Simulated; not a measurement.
**Molecular dynamics, with input and output: C3H9NO (part 1 of 2)**

- system: C3H9NO
- method: UKS PBE-d4/6-31G*

The geometry comes from this level: PBE0-D4/def2-TZVP. Figures and captions count atoms from 1; the log counts them from 0 in places.

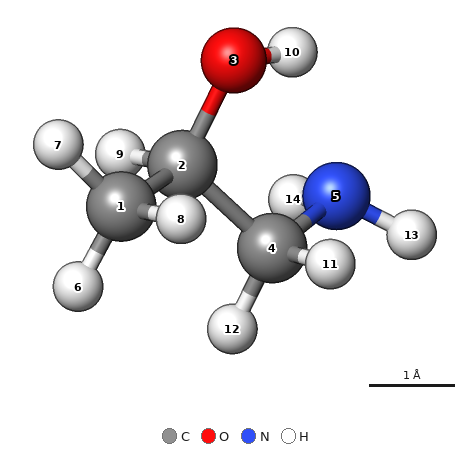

*The starting structure (ball-and-stick view, seen at a tilt; atoms are numbered from 1 in the order of the input).*

Input:
```yaml
crystal:
  periodic: [false, false, false]
  atoms:
    - {symbol: C, position_ang: [-1.718765, 0.317726, 0.512547]}
    - {symbol: C, position_ang: [-0.334776, 0.537408, -0.047667]}
    - {symbol: O, position_ang: [0.364832, 1.417912, 0.799077]}
    - {symbol: C, position_ang: [0.448756, -0.760485, -0.181435]}
    - {symbol: N, position_ang: [1.818585, -0.447237, -0.566473]}
    - {symbol: H, position_ang: [-2.303255, -0.338874, -0.136714]}
    - {symbol: H, position_ang: [-2.245420, 1.268858, 0.604243]}
    - {symbol: H, position_ang: [-1.656175, -0.133369, 1.506012]}
    - {symbol: H, position_ang: [-0.424911, 0.984232, -1.054541]}
    - {symbol: H, position_ang: [1.299549, 1.263521, 0.594586]}
    - {symbol: H, position_ang: [0.475915, -1.244250, 0.799840]}
    - {symbol: H, position_ang: [-0.069135, -1.438976, -0.873952]}
    - {symbol: H, position_ang: [2.447909, -1.212833, -0.370813]}
    - {symbol: H, position_ang: [1.883792, -0.242732, -1.555809]}
basis:
  gaussian: {orbitals: "6-31G*"}
magnetization: {spin_polarized: true, initial_magnetization: 0}
hamiltonian: {xc: {name: PBE}, dispersion: d4}
md: {timestep: 1 fs, n_steps: 50, ensemble: nvt_langevin, temperature: 1000, initial_velocities: maxwell_boltzmann, friction: 0.01, seed: 990}
```

Machine: 4 threads of AMD EPYC, 15 GiB of memory available, shared host.

Launch command:
```bash
dft run in.yaml --threads 4 --pin off --events-out ev --progress --plain --max-ram 10444MiB
```

What the program printed:
```
Functional definition: PBE
  name "PBE"
  cite "Perdew, Burke & Ernzerhof, Phys. Rev. Lett. 77, 3865 (1996) doi:10.1103/PhysRevLett.77.3865"
  parent pbe
  parameter kappa = 0.804
  parameter beta = 0.06672455060314922
  exchange = pbe_x(kappa = kappa, mu = beta*pi^2/3)
  correlation = pbe_c(beta = beta)
1220 factors; their error is unknown
mean field evaluation 1: about -6773.6775 eV, gradient 5.4e1 eV
mean field evaluation 2: about -6755.8449 eV, gradient 8.3e1 eV
mean field evaluation 4: about -6785.8833 eV, gradient 4.8e0 eV
mean field evaluation 8: about -6785.8947 eV, gradient 2.8e-1 eV
mean field evaluation 16: about -6785.8951 eV, gradient 4.9e-5 eV
mean field -6785.89506867 eV, -249.3770441286 hartree, gradient 4.9e-5 eV, S^2 0.000000; 0 other end points of the search recorded, 0 dependent functions left out
the calculation of the forces begins
reference -6785.89509228 eV, -249.3770449962 hartree; 21, 21 occupied and 72, 72 virtual orbitals, 1220 factors
md step     0: t =     0.00 fs  T =   928.6 K  F+E_penalty+E_count = -6786.13415582 eV  E_kin = 1.680380 eV  (30 SCF iters)
these checks for a lower state are left out or cut short: starts, cluster_reference, orbital_swaps, neighbouring_geometries, increment
1220 factors; their error is unknown
mean field -6785.54469097 eV, -249.3641679857 hartree, gradient 7.1e-6 eV, S^2 0.000000; 0 other end points of the search recorded, 0 dependent functions left out
the calculation of the forces begins
reference -6785.54471501 eV, -249.3641688691 hartree; 21, 21 occupied and 72, 72 virtual orbitals, 1220 factors
md step     1: t =     1.00 fs  T =   792.4 K  F+E_penalty+E_count = -6785.78398513 eV  E_kin = 1.433964 eV  (32 SCF iters, 3 dispersion substeps)
[... from here on the SCF iterations and repeated set-up lines of each step are left out, up to the last step ...]
md step     2: t =     2.00 fs  T =   602.2 K  F+E_penalty+E_count = -6785.26002427 eV  E_kin = 1.089693 eV  (30 SCF iters, 3 dispersion substeps)
md step     3: t =     3.00 fs  T =   616.3 K  F+E_penalty+E_count = -6785.30225707 eV  E_kin = 1.115306 eV  (31 SCF iters, 3 dispersion substeps)
md step     4: t =     4.00 fs  T =   636.3 K  F+E_penalty+E_count = -6785.38313407 eV  E_kin = 1.151422 eV  (31 SCF iters, 3 dispersion substeps)
md step     5: t =     5.00 fs  T =   593.8 K  F+E_penalty+E_count = -6785.22780883 eV  E_kin = 1.074485 eV  (31 SCF iters, 3 dispersion substeps)
md step     6: t =     6.00 fs  T =   492.7 K  F+E_penalty+E_count = -6785.02068039 eV  E_kin = 0.891520 eV  (31 SCF iters, 3 dispersion substeps)
md step     7: t =     7.00 fs  T =   399.1 K  F+E_penalty+E_count = -6784.82617006 eV  E_kin = 0.722286 eV  (31 SCF iters, 3 dispersion substeps)
md step     8: t =     8.00 fs  T =   387.8 K  F+E_penalty+E_count = -6784.81381603 eV  E_kin = 0.701762 eV  (31 SCF iters, 3 dispersion substeps)
md step     9: t =     9.00 fs  T =   594.1 K  F+E_penalty+E_count = -6785.15992441 eV  E_kin = 1.075133 eV  (31 SCF iters, 3 dispersion substeps)
md step    10: t =    10.00 fs  T =   720.8 K  F+E_penalty+E_count = -6785.47626082 eV  E_kin = 1.304329 eV  (32 SCF iters, 3 dispersion substeps)
md step    11: t =    11.00 fs  T =   618.2 K  F+E_penalty+E_count = -6785.27817464 eV  E_kin = 1.118718 eV  (32 SCF iters, 3 dispersion substeps)
md step    12: t =    12.00 fs  T =   457.4 K  F+E_penalty+E_count = -6784.89370048 eV  E_kin = 0.827803 eV  (31 SCF iters, 3 dispersion substeps)
md step    13: t =    13.00 fs  T =   552.6 K  F+E_penalty+E_count = -6785.07054339 eV  E_kin = 1.000070 eV  (32 SCF iters, 3 dispersion substeps)
md step    14: t =    14.00 fs  T =   695.9 K  F+E_penalty+E_count = -6785.31833582 eV  E_kin = 1.259248 eV  (32 SCF iters, 3 dispersion substeps)
md step    15: t =    15.00 fs  T =   665.3 K  F+E_penalty+E_count = -6785.20902264 eV  E_kin = 1.203909 eV  (32 SCF iters, 3 dispersion substeps)
md step    16: t =    16.00 fs  T =   562.6 K  F+E_penalty+E_count = -6784.97894779 eV  E_kin = 1.018100 eV  (31 SCF iters, 3 dispersion substeps)
md step    17: t =    17.00 fs  T =   554.9 K  F+E_penalty+E_count = -6784.90134282 eV  E_kin = 1.004165 eV  (31 SCF iters, 3 dispersion substeps)
md step    18: t =    18.00 fs  T =   632.5 K  F+E_penalty+E_count = -6785.18598643 eV  E_kin = 1.144618 eV  (31 SCF iters, 3 dispersion substeps)
md step    19: t =    19.00 fs  T =   880.7 K  F+E_penalty+E_count = -6785.52958302 eV  E_kin = 1.593768 eV  (32 SCF iters, 3 dispersion substeps)
md step    20: t =    20.00 fs  T =   827.4 K  F+E_penalty+E_count = -6785.45761648 eV  E_kin = 1.497378 eV  (32 SCF iters, 3 dispersion substeps)
md step    21: t =    21.00 fs  T =   605.5 K  F+E_penalty+E_count = -6785.13844062 eV  E_kin = 1.095690 eV  (32 SCF iters, 3 dispersion substeps)
md step    22: t =    22.00 fs  T =   470.6 K  F+E_penalty+E_count = -6784.94975616 eV  E_kin = 0.851632 eV  (32 SCF iters, 3 dispersion substeps)
md step    23: t =    23.00 fs  T =   527.2 K  F+E_penalty+E_count = -6785.07040009 eV  E_kin = 0.954105 eV  (32 SCF iters, 3 dispersion substeps)
md step    24: t =    24.00 fs  T =   644.1 K  F+E_penalty+E_count = -6785.21580994 eV  E_kin = 1.165560 eV  (31 SCF iters, 3 dispersion substeps)
md step    25: t =    25.00 fs  T =   530.8 K  F+E_penalty+E_count = -6785.07396847 eV  E_kin = 0.960563 eV  (31 SCF iters, 3 dispersion substeps)
md step    26: t =    26.00 fs  T =   358.9 K  F+E_penalty+E_count = -6784.81263332 eV  E_kin = 0.649411 eV  (31 SCF iters, 3 dispersion substeps)
md step    27: t =    27.00 fs  T =   336.1 K  F+E_penalty+E_count = -6784.86608499 eV  E_kin = 0.608197 eV  (32 SCF iters, 3 dispersion substeps)
md step    28: t =    28.00 fs  T =   527.4 K  F+E_penalty+E_count = -6785.28819291 eV  E_kin = 0.954488 eV  (31 SCF iters, 3 dispersion substeps)
md step    29: t =    29.00 fs  T =   775.8 K  F+E_penalty+E_count = -6785.69771591 eV  E_kin = 1.403934 eV  (31 SCF iters, 3 dispersion substeps)
md step    30: t =    30.00 fs  T =   811.4 K  F+E_penalty+E_count = -6785.74704329 eV  E_kin = 1.468326 eV  (31 SCF iters, 3 dispersion substeps)
md step    31: t =    31.00 fs  T =   645.5 K  F+E_penalty+E_count = -6785.41324111 eV  E_kin = 1.168120 eV  (32 SCF iters, 3 dispersion substeps)
md step    32: t =    32.00 fs  T =   479.2 K  F+E_penalty+E_count = -6785.09509227 eV  E_kin = 0.867240 eV  (31 SCF iters, 3 dispersion substeps)
md step    33: t =    33.00 fs  T =   591.8 K  F+E_penalty+E_count = -6785.22995758 eV  E_kin = 1.070921 eV  (31 SCF iters, 3 dispersion substeps)
md step    34: t =    34.00 fs  T =   720.8 K  F+E_penalty+E_count = -6785.38219650 eV  E_kin = 1.304398 eV  (31 SCF iters, 3 dispersion substeps)
md step    35: t =    35.00 fs  T =   620.7 K  F+E_penalty+E_count = -6785.12700239 eV  E_kin = 1.123266 eV  (31 SCF iters, 3 dispersion substeps)
md step    36: t =    36.00 fs  T =   515.0 K  F+E_penalty+E_count = -6784.72608208 eV  E_kin = 0.931983 eV  (31 SCF iters, 3 dispersion substeps)
md step    37: t =    37.00 fs  T =   452.4 K  F+E_penalty+E_count = -6784.61026231 eV  E_kin = 0.818599 eV  (31 SCF iters, 3 dispersion substeps)
md step    38: t =    38.00 fs  T =   630.2 K  F+E_penalty+E_count = -6784.92765800 eV  E_kin = 1.140479 eV  (31 SCF iters, 3 dispersion substeps)
md step    39: t =    39.00 fs  T =   758.9 K  F+E_penalty+E_count = -6785.36819068 eV  E_kin = 1.373373 eV  (31 SCF iters, 3 dispersion substeps)
md step    40: t =    40.00 fs  T =   859.8 K  F+E_penalty+E_count = -6785.62105241 eV  E_kin = 1.555967 eV  (32 SCF iters, 3 dispersion substeps)
md step    41: t =    41.00 fs  T =   866.4 K  F+E_penalty+E_count = -6785.50407179 eV  E_kin = 1.567895 eV  (31 SCF iters, 3 dispersion substeps)
md step    42: t =    42.00 fs  T =   668.0 K  F+E_penalty+E_count = -6785.17591888 eV  E_kin = 1.208884 eV  (32 SCF iters, 3 dispersion substeps)
md step    43: t =    43.00 fs  T =   614.1 K  F+E_penalty+E_count = -6785.11477978 eV  E_kin = 1.111211 eV  (31 SCF iters, 3 dispersion substeps)
md step    44: t =    44.00 fs  T =   770.8 K  F+E_penalty+E_count = -6785.29064400 eV  E_kin = 1.394796 eV  (31 SCF iters, 3 dispersion substeps)
md step    45: t =    45.00 fs  T =   687.3 K  F+E_penalty+E_count = -6785.21848997 eV  E_kin = 1.243853 eV  (31 SCF iters, 3 dispersion substeps)
md step    46: t =    46.00 fs  T =   604.1 K  F+E_penalty+E_count = -6784.90886977 eV  E_kin = 1.093281 eV  (32 SCF iters, 3 dispersion substeps)
md step    47: t =    47.00 fs  T =   516.9 K  F+E_penalty+E_count = -6784.70139794 eV  E_kin = 0.935358 eV  (32 SCF iters, 3 dispersion substeps)
md step    48: t =    48.00 fs  T =   549.9 K  F+E_penalty+E_count = -6784.69286920 eV  E_kin = 0.995153 eV  (32 SCF iters, 3 dispersion substeps)
md step    49: t =    49.00 fs  T =   654.8 K  F+E_penalty+E_count = -6784.86079591 eV  E_kin = 1.184957 eV  (32 SCF iters, 3 dispersion substeps)
these checks for a lower state are left out or cut short: starts, cluster_reference, orbital_swaps, neighbouring_geometries, increment
1220 factors; their error is unknown
mean field -6784.92614728 eV, -249.3414369244 hartree, gradient 8.4e-6 eV, S^2 0.000000; 0 other end points of the search recorded, 0 dependent functions left out
the calculation of the forces begins
reference -6784.92617098 eV, -249.3414377954 hartree; 21, 21 occupied and 72, 72 virtual orbitals, 1220 factors
1220 factors; their error is unknown
mean field evaluation 416: about -6785.0148 eV, gradient 6.5e-1 eV
mean field -6784.92614728 eV, -249.3414369244 hartree, gradient 3.0e-5 eV, S^2 0.000000; 1 other end points of the search recorded, 0 dependent functions left out
the calculation of the forces begins
reference -6784.92617098 eV, -249.3414377954 hartree; 21, 21 occupied and 72, 72 virtual orbitals, 1220 factors
md step    50: t =    50.00 fs  T =   770.9 K  F+E_penalty+E_count = -6785.16239715 eV  E_kin = 1.395093 eV  (32 SCF iters, 3 dispersion substeps)
```

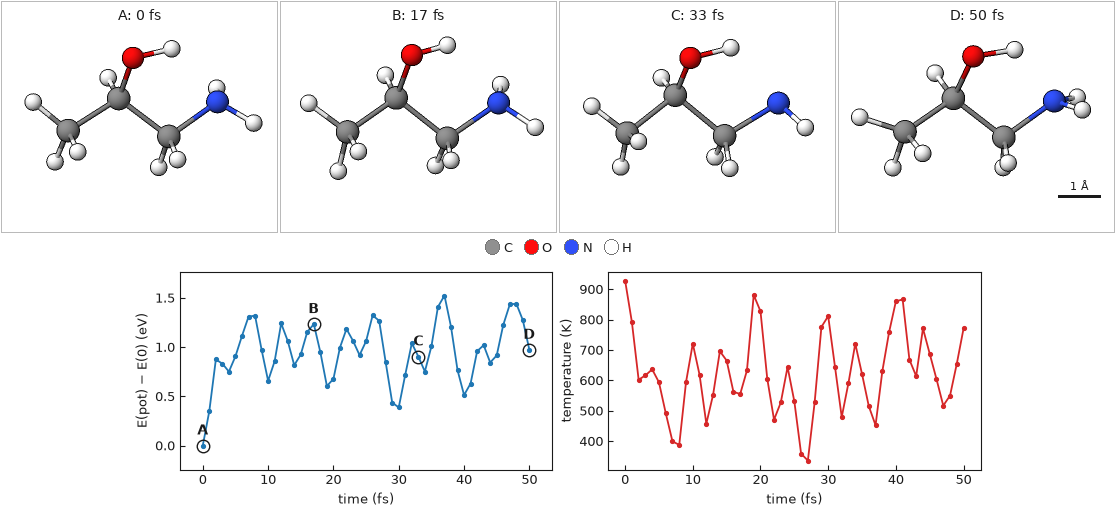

*Frames of the molecular dynamics (ball-and-stick, seen at a tilt) above the curves, on which the letters mark them.*

The trajectory kept here has 51 frames over 50 fs. The temperature starts at 929 K, ranges from 336 to 929 K and averages 628 K over the second half. The potential energy ends 0.972 eV above its first value. After an unweighted best fit of the last frame on the first, the root-mean-square displacement is 0.32 Å, and H13 has moved furthest (0.65 Å).

Run time: the run behind this (14 atoms in its input) took 36 s (wall time) on 4 threads of AMD EPYC 9R45. The machine was shared, and the program was a development build.
